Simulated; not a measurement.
# Charge state +1 of P_S in CdS (F-43m), part 2 of 2

How does the lattice of CdS (F-43m) respond to P_S at charge +1, and which states lie at the filling edge? The model is a cell of 54 host atoms with 1 S taken out and 1 P put in.

Plane-wave PAW DFT, r2SCAN; relaxation and single points of a defect supercell at fixed charge in a uniform background.

So far: Starting point; Geometry, r2SCAN.

### Step 3. Single point on the relaxed structure

Level of this step: plane-wave PAW DFT, r2SCAN; single point of a charged defect supercell on the structure relaxed with r2SCAN; PAW set soft_1.

Defect states can disperse in a cell of this size, so the energy is taken again at a 2×2×2 shifted mesh, on the relaxed structure. This run also reports how far each state near the gap is spread, and the spin density at the nuclei.

The sampling is now a 2×2×2 shifted mesh.

qp1_M2.point/input.yaml

```yaml
crystal:
  checkpoint: "../qp1_M2.relax.run"
  host: checkpoint
total_charge: 1
basis:
  ecutwfc: 500
  xc_grid: 2
hamiltonian:
  xc: r2scan
  pseudopotentials: { kind: paw, paw: { folder: soft_1 } }
kpoints:
  mp_grid: { grid: [2, 2, 2], shift: [0.5, 0.5, 0.5] }
magnetization:
  spin_polarized: true
  initial_magnetization: 2
  spin_locking: { lock_magnetization: hard }
scf:
  occupations: { method: fermi_dirac, width: 0.01 }
  max_iter: 100
output:
  forces: true
  eigenvalues: true
  charged_corrections:
    epsilon: 6.49
    static_epsilon: 10.34
    defect_position: [0.25, 0.583333, 0.583333]
  eigenstates: { localisation: true }
  populations: true
  efg: {}
checkpoint:
  read: "../qp1_M2.relax.run"
  write: "../qp1_M2.point.run"
  compress: false
  write_wavefunctions: false
  write_every: 100000
```

Command:

```
> dft run input.yaml --threads 4 --pin off --max-ram 15073MiB --backend cpu --events-out ev --progress --plain --runs-dir out
```

Numbers of over 12 decimals in the logs are rounded to 6 here.

Log:

```text
[...]
crystal.checkpoint: the structure is that of <dir>, a `relax` run, at its step 6: its result, under r2scan at a charge of 1 e; 54 atoms read, 0 with a starting moment; crystal.structure_sha256 for this input is
Cd: output.efg is read without spin–orbit coupling, which moves field gradients at and beside such atoms by some per cent and up to a factor of two; PAW files take it under magnetization.noncollinear and magnetization.spin_orbit
[...]
Crystal: 54 atoms, lattice volume = 1371.338 Å³
Basis set: ecut = 500 eV, 34717 PW (Γ), exchange–correlation on 192×192×192 points (8 copies of the dense FFT grid, shifted against one another)
Bands: 422, of which v1, the nominal top of the filled ones, is band 350 counted from 1 (349 counted from 0)
Symmetry: 1 space group operations
[...]
k-points: 4 of 8 (time reversal used)
[...]
Stability of the state it starts from, as read at its close in the collinear treatment: not read, because the mixer in use, unlike msr1, does not test its closes by its own steps (another_mixer); its run was given moments
Starting moments: Σ|m| = 2 μB on 54 of 54 sites; this step starts from the density that it was given
[...]
SCF iter  15: F=-247600.144116 eV  HF=-247600.144116 eV  |F-HF|=5.91e-9  |Δ(HF+E_count)|=   3.49e-8  Δρ=6.24e-7 (↑4.15e-7 ↓6.24e-7)  dr2=1.56e-8  dr2_τ=7.55e-11  dr2_m=6.27e-10  M=2.000 μB ∫|m|=2.180 μB  ethr=3.18e-12  ⟨swp⟩=3.6  Hψ=8030  notcnv=0
SCF 1 converged in 15 iterations: F = -247600.144116 eV  dr2 = 1.56e-8
[...]
this state was not tested for a lower state beside it, because the mixer in use, unlike msr1, does not test its closes by its own steps (another_mixer; see scf.mixing.algorithm and scf.lower_state_search)
SCF converged after 15 iterations
Magnetization: 2.0000 μB (351.0000 up, 349.0000 down)
Absolute magnetization: 2.1870 μB (∫|ρ↑−ρ↓|, with the PAW one-centre terms)
[...]
Per-site moments (μB) at R_I (Å): [(0.000565664, 1.045018), (0.011952, 1.045242), (0.00117072, 1.041837), [... 51 left out ...]
Free energy (F): -247600.144116 eV
[...]
Internal energy: -247600.143975 eV  (E = F + TS)
E sigma→0 (E₀):  -247600.144045 eV
Entropy (-TS):   -0.000141 eV (-0.003 meV/atom)
Fermi energy:    6.289016 (↑ 7.316280, ↓ 6.236072) eV
[...]
--- Forces (eV/Å), atoms counted from 1 ---
  atom   1  Cd     0.04025084     0.01019901     0.01819847
  atom   2  S      0.01262510    -0.01162821    -0.00723612
  [... 3 atoms left out ...]
  atom   6  S     -0.02383170     0.00179689    -0.05658578
  [... 3 atoms left out ...]
  atom  10  P     -0.23325956    -0.23703401    -0.23397299
  [... 3 atoms left out ...]
  atom  14  S     -0.02607592    -0.05182392     0.01019146
  [... 2 atoms left out ...]
  atom  17  Cd     0.06466750     0.13430227     0.13684831
  [... 4 atoms left out ...]
  atom  22  S     -0.05354838     0.00666443    -0.02912031
  [... 3 atoms left out ...]
  atom  26  S     -0.05388185    -0.02631594     0.00506143
  [... 2 atoms left out ...]
  atom  29  Cd     0.13408873     0.06667130     0.13325551
  [... 3 atoms left out ...]
  atom  33  Cd     0.13280792     0.13446542     0.06266591
  [... 1 atom left out ...]
  atom  35  Cd     0.16824388     0.16434181     0.16370560
  [... 16 atoms left out ...]
  atom  52  S      0.00227225    -0.05028707    -0.02489085
  [... 2 atoms left out ...]
  max |Σ_I F_I| component: 2.63e-3 eV/Å
--- PAW observables at the nuclei: V_zz in 10²¹ V/m², potentials from the cell's mean, atoms counted from 1 ---
  [... 10 lines on atoms farther from the defect left out ...]
  atom   6  S  V_zz =    +1.987188   η = 0.3641   by run symmetry: allowed
            electrostatic potential = -1632.788885 V   contact ρ = 19867.856957 e/Å³   contact ρ_s (e/Å³): all electrons +0.121178, valence +0.105892
  [... 6 lines on atoms farther from the defect left out ...]
  atom  10  P  V_zz =    -1.902117   η = 0.0843   by run symmetry: allowed
[...]
atom  14  S  V_zz =    +1.976132   η = 0.3593   by run symmetry: allowed
[...]
atom  17  Cd V_zz =    +4.114182   η = 0.6631   by run symmetry: allowed
[...]
atom  22  S  V_zz =    +1.985800   η = 0.3517   by run symmetry: allowed
[...]
atom  26  S  V_zz =    +1.976154   η = 0.3605   by run symmetry: allowed
[...]
atom  29  Cd V_zz =    +4.228264   η = 0.6329   by run symmetry: allowed
[...]
atom  33  Cd V_zz =    +4.004701   η = 0.6773   by run symmetry: allowed
[...]
atom  35  Cd V_zz =    -1.472729   η = 0.0762   by run symmetry: allowed
[...]
atom  52  S  V_zz =    +1.981578   η = 0.3565   by run symmetry: allowed
[...]
--- Charged-cell corrections in eV (Makov–Payne, q = +1.000 e, ε = 6.490 of the electrons, 10.340 with the ions) ---
[...]
E_corr1          = +0.288404  (monopole, q²α_M/2εL)
  F Makov-Payne    = n/a  (the rows are of the electrons' constant alone; dft place-levels tells what screens the charge)
[...]
--- Band table (eV; the first three rows and the last of 8) ---
[...]
[... further k-points left out ...]
--- Löwdin populations: 54 sites ---
  site symbol       q [e]    m [muB]
     0     Cd     18.6998     0.0001
     1      S      7.0935     0.0163
  [... 3 atoms left out ...]
     5      S      7.0705     0.0775
  [... 3 atoms left out ...]
     9      P      6.0087     0.9699
  [... 3 atoms left out ...]
    13      S      7.0704     0.0776
  [... 2 atoms left out ...]
    16     Cd     18.7068     0.0032
  [... 4 atoms left out ...]
    21      S      7.0704     0.0777
  [... 3 atoms left out ...]
    25      S      7.0705     0.0776
  [... 2 atoms left out ...]
    28     Cd     18.7068     0.0032
  [... 3 atoms left out ...]
    32     Cd     18.7068     0.0031
  [... 1 atom left out ...]
    34     Cd     18.7028     0.0045
  [... 16 atoms left out ...]
    51      S      7.0705     0.0775
  [... 2 atoms left out ...]
  spilling = 0.007008 (of n_electrons = 700.000000)
```

Run time: 12 min. Hardware: 4 threads of Arm Neoverse V2, shared host; peak memory 13 GiB; 46 min of CPU time.

Under r2SCAN at a 2×2×2 shifted mesh the largest force component on this structure is 0.24 eV/Å, so it isn't at rest in these settings.

States next to the filling edge at the first k-point, on the run's own zero (eigenstates.tsv). The participation number counts the atoms that a state is spread over, of 54; bands count from 0.

```csv
spin,band,energy (eV),occupation,participation,largest share on,share
down,343,5.801,1.00,31.0,S38,0.06
down,344,5.876,1.00,33.5,S38,0.05
down,345,5.876,1.00,33.5,S38,0.05
down,346,6.139,1.00,8.3,P10,0.31
down,347,6.141,1.00,28.5,P10,0.08
down,348,6.143,1.00,28.0,P10,0.09
down,349,6.593,0.00,7.2,P10,0.33
down,350,6.596,0.00,7.2,P10,0.33
down,351,8.373,0.00,53.1,Cd1,0.02
down,352,9.556,0.00,52.6,Cd31,0.02
down,353,9.807,0.00,50.7,Cd7,0.03
up,345,5.797,1.00,29.7,P10,0.08
up,346,5.831,1.00,22.0,P10,0.15
up,347,5.968,1.00,25.7,P10,0.13
up,348,5.969,1.00,25.5,P10,0.13
up,349,6.280,1.00,34.5,P10,0.08
up,350,6.280,1.00,34.3,P10,0.08
up,351,8.346,0.00,53.0,Cd1,0.02
up,352,9.534,0.00,52.8,Cd23,0.02
up,353,9.789,0.00,50.9,Cd35,0.03
up,354,9.924,0.00,42.8,Cd49,0.04
up,355,9.925,0.00,42.8,Cd41,0.04
```

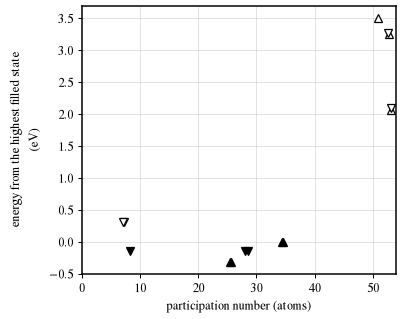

States next to the filling edge at the first k-point: energy against spread. Filled marks are occupied, open marks empty; triangles up and down are the spins.

Under r2SCAN at the first k-point of a 2×2×2 shifted mesh, the highest filled state is spin up, spread over 34 of 54 atoms, and the lowest empty one, 0.31 eV above it, is spin down, spread over 7 of 54 atoms.

Valence electrons by atom (Löwdin), nearest atoms first, with the excess over far atoms of the same element, which can also hold differences between inequivalent host sites (the log counts sites from 0):

```csv
atom,distance from the centre (Å),electrons,excess
P10,0.04,6.009,-
Cd35,2.54,18.703,0.003
Cd33,2.60,18.707,0.007
Cd29,2.60,18.707,0.007
Cd17,2.60,18.707,0.007
S26,4.14,7.070,-0.024
S14,4.14,7.070,-0.025
S22,4.14,7.070,-0.025
```

The largest moments in the atoms' spheres: P10 0.50, S22 0.06, S14 0.06, S26 0.06, S52 0.06, S48 0.06 μB.

Isotropic hyperfine couplings from the contact spin densities (Fermi contact term with core polarisation, no dipolar part), the largest:

```csv
atom,isotope,distance from the centre (Å),contact spin density (e/Å³),A (MHz)
P10,31P,0.04,0.874,117.3
Cd33,111Cd,2.60,-1.65,116.6
Cd17,111Cd,2.60,-1.65,116.4
Cd29,111Cd,2.60,-1.65,116.3
Cd35,111Cd,2.54,-1.64,115.6
Cd49,111Cd,6.40,-0.534,37.7
Cd19,111Cd,6.41,-0.532,37.5
Cd41,111Cd,6.41,-0.530,37.4
Cd31,111Cd,6.41,-0.447,31.5
Cd53,111Cd,6.41,-0.446,31.5
```

From the caveats of place-levels on the r2SCAN run of this state at a 2×2×2 shifted mesh, each cut to its opening words:

- charge +1 (2 μB): its alignment with the host at atomic sites is doubtful: the mean over the far sites moves by -0.0952 eV from their farther parts to their nearer, more than [...]
- charge +1 (2 μB): the host's ions (past the first shell or, of a walk that freed a part, those that it held) aren't shown at rest: they stand up to 0.044 Å off their sites, 0.50 [...]
- charge +1 (2 μB): flagged: stability check not made

### Step 4. Results

```json
{
 "charge": "+1",
 "total moment": "2.00 μB, locked in the input",
 "energy gained in the first finished relaxation of this state as set up": "0.45 eV, from the randomly displaced start",
 "largest displacement from the ideal sites": "0.08 Å",
 "neighbours of P10": "Cd 2.51, Cd 2.61, Cd 2.62, Cd 2.62, S 4.14, S 4.14, S 4.14, S 4.14, S 4.14, S 4.14, S 4.15, S 4.15, S 4.15 Å",
 "move of P10 off its site": "0.04 Å",
 "highest filled state at the first k-point": "spin up, spread over 34 of 54 atoms",
 "lowest empty state at the first k-point": "0.31 eV above it, spin down, spread over 7 of 54 atoms",
 "largest moment in an atom's sphere": "0.50 μB on P10"
}
```

At charge +1 the cell relaxes by 0.45 eV from its start (a figure that depends in part on that start) in its first finished relaxation; after the last one (r2SCAN) atoms stand up to 0.08 Å from the ideal sites; at the first k-point the highest filled state is spread over 34 of 54 atoms and the lowest empty one lies 0.31 eV above it. place-levels (r2SCAN) holds charge +1 at 0 μB (lowest) and 2 μB (0.00 eV over the lowest), and puts (+1/0) at 0.00 eV (with band filling) above the valence top, with a gap of 1.54 eV. The energy fell by 0.450 eV from the randomly displaced start; against the sites as typed, Cd33 ends farthest off, by 0.08 Å, once the mean shift is taken out. What this leaves open: r2SCAN makes the gap too small and tends to spread out bound carriers; spin–orbit coupling, which can matter with heavy atoms, is left out; force components of up to 0.24 eV/Å remain in a run at the final settings.

[Logs are printed without paths, hosts, clocks, repeated set-up lines and the standing remarks that a program may print on its own settings, such as how far it seeks lower states.]

[Hosts, paths, dates, database ids (printed as entryN), source tags and the programs' standing remarks are cut or masked in the printed files.]

[A defect's name tells the site on which it was built; relaxed atoms can leave that site.]

[For some hosts the program warned that the k-mesh of the response run may be too coarse for force constants and the static dielectric constant; such warnings are not shown here.]
